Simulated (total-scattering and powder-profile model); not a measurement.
# Distances between atoms in SrFe₂As₂: the function G(r)

SrFe₂As₂, orthorhombic, space group Fmmm (No. 69); a = 5.518 Å, b = 5.578 Å and c = 12.296 Å. The reduced pair distribution function G(r) below was computed from this structure for neutrons, with data up to Q = 35 Å⁻¹.

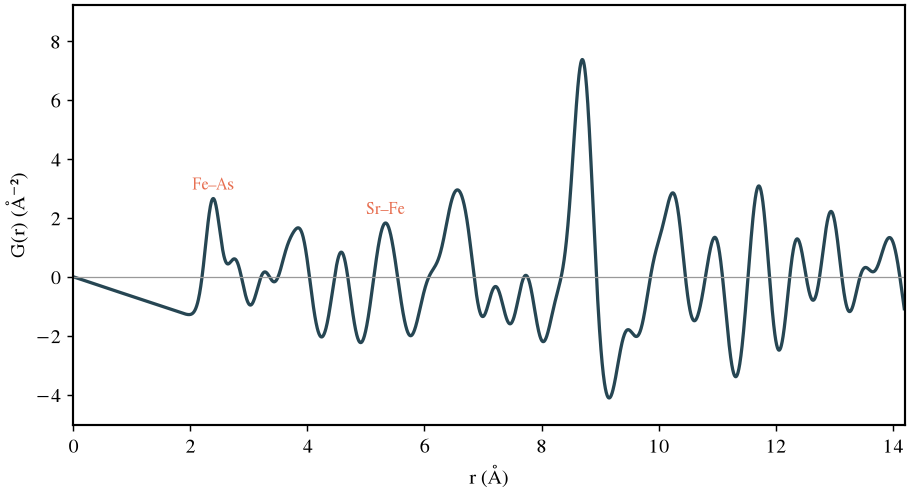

The first peak, at 2.39 Å, comes from Fe–As pairs: in the structure Fe has four As neighbours at 2.39 Å. Next come Fe–Fe pairs at 2.76 to 2.79 Å. Below the first distance there are no pairs, so G(r) falls along −4πρ₀r, here with ρ₀ = 0.053 atoms/Å³.
